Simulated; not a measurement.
# SiO₂ seen along its three axes

Stishovite (SiO₂) in the tetragonal space group P4₂/mnm; a = 4.204 Å and c = 2.682 Å. Cell and atoms were relaxed with PBE with D3(BJ) dispersion.

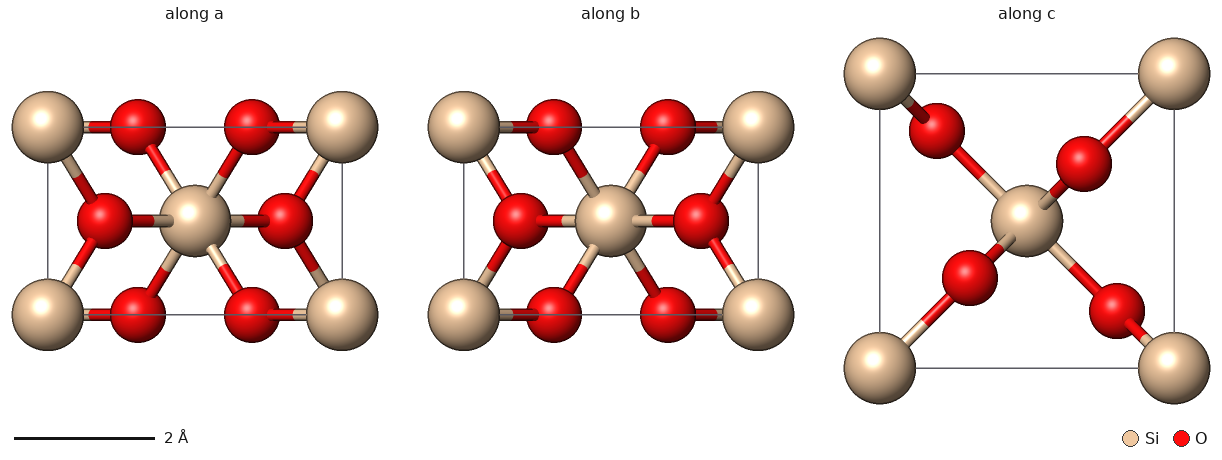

Down c the outline of the cell is a square, 4.20 Å on a side. The other two views show the cell's height c = 2.68 Å.

Atoms that lie behind one another merge in such a view: the 15 balls drawn show at 11 places down a, 11 places down b and 9 places down c.

Run time: 2.1 s on 8 threads of Arm Neoverse V2, shared host (cell relaxation, PBE+D3(BJ), SiO2, 6 atoms, k-mesh 6×6×8, cutoff 420 eV).
